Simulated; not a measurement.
# WC (Qusongite, P-6m2): optical mode 1 A2'' against strain, fitted and tested on a withheld row

System: WC (Qusongite, P-6m2), 1 C and 1 W in the cell. From the study “WC (Qusongite, P-6m2): modes against uniaxial strain along c”.

Method: DFT PBEsol, scalar-relativistic, plane waves, PAW; PAW set soft_1. Settings shared by all rows: cutoff 420 eV. These are harmonic frequencies at zero temperature: anharmonic shifts, linewidths and thermal expansion are left out. Spin-orbit coupling is left out, which can matter for the heavy elements here. The PAW files were made for PBE; the program adapts parts of them to the functional of the run, but their partial waves stay those of PBE, an approximation that was not tested in this session. Only the zone centre was solved, so an instability at another wavevector cannot show here.

Optical modes are counted from below at rest and tracked from member to member by their patterns, and modes that stay within 0.3 cm⁻¹ of each other stand once; labels, where given, are those at rest; the edges not held and the atoms are relaxed in each cell; all runs use 18×18×16 k points and Methfessel-Paxton smearing of 0.2 eV.

The table, with one value held back:

```tsv
strain (%)	optical mode 1 A2'' (cm⁻¹)
-4	653.2
-3	638.7
-2	?
-1	609.5
0	592.2
1	572.5
2	551.0
3	528.2
4	505.0
```

Q: Choose a law, fit it, and give the withheld optical mode 1 A2'' (strain = -2 %).

**Law.** A mode that keeps its pattern shifts smoothly with strain, linearly at first; a cubic holds the slope and its change. In symbols, ω = c0 + c1 x + c2 x² + c3 x³, x in %, with optical mode 1 A2'' in cm⁻¹.

**Fit.** Least squares on 8 rows gives c0 = 591.595, c1 = -18.477, c2 = -0.81235 and c3 = -0.0018657.

```tsv
strain (%)	computed	fit	computed − fit
-4	653.2	652.62	0.58
-3	638.7	639.77	-1.07
-1	609.5	609.26	0.24
0	592.2	591.60	0.61
1	572.5	572.30	0.20
2	551.0	551.38	-0.38
3	528.2	528.80	-0.60
4	505.0	504.57	0.43
```

At zero strain the mode shifts by -18.5 cm⁻¹, or -3.12 %, for each percent of strain.

**Prediction.** At strain = -2 % the law predicts 625.31 cm⁻¹. The computed value is 624.4 cm⁻¹, 0.91 below the prediction (0.1 % of it). The row lies between fitted rows, so this is an interpolation. The miss is 1.6 times the rms residual of the fit, 0.57.

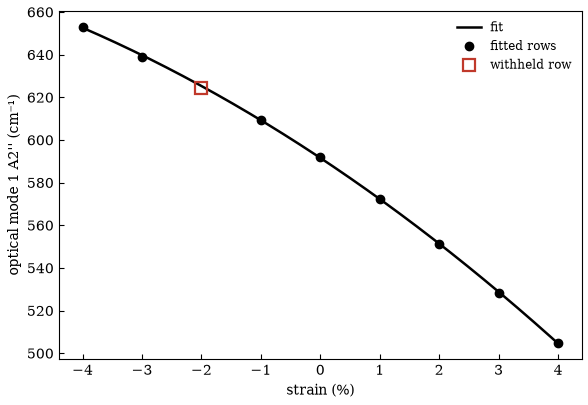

The rows, the fitted law and the withheld row.

Measured cost of this study's runs, whether or not they are used above (PBEsol, WC, 2 atoms, cutoff 420 eV), all on 4 threads of Intel Xeon at 2.50GHz (Skylake/Cascade Lake), shared host:

| run | k-mesh | runs | wall time |
| --- | --- | --- | --- |
| cell relaxation | 18×18×14 | 1 | 38 s |
| cell relaxation | 18×18×16 | 9 | 27 to 97 s each |
| DFPT phonons | 18×18×16 | 9 | 55 to 72 s each |

[Logs are printed without paths, hosts, clocks, repeated set-up lines and the standing remarks that a program may print on its own settings, such as how far it seeks lower states.]

[Hosts, paths, dates, database ids (printed as entryN), source tags and the programs' standing remarks are cut or masked in the printed files.]
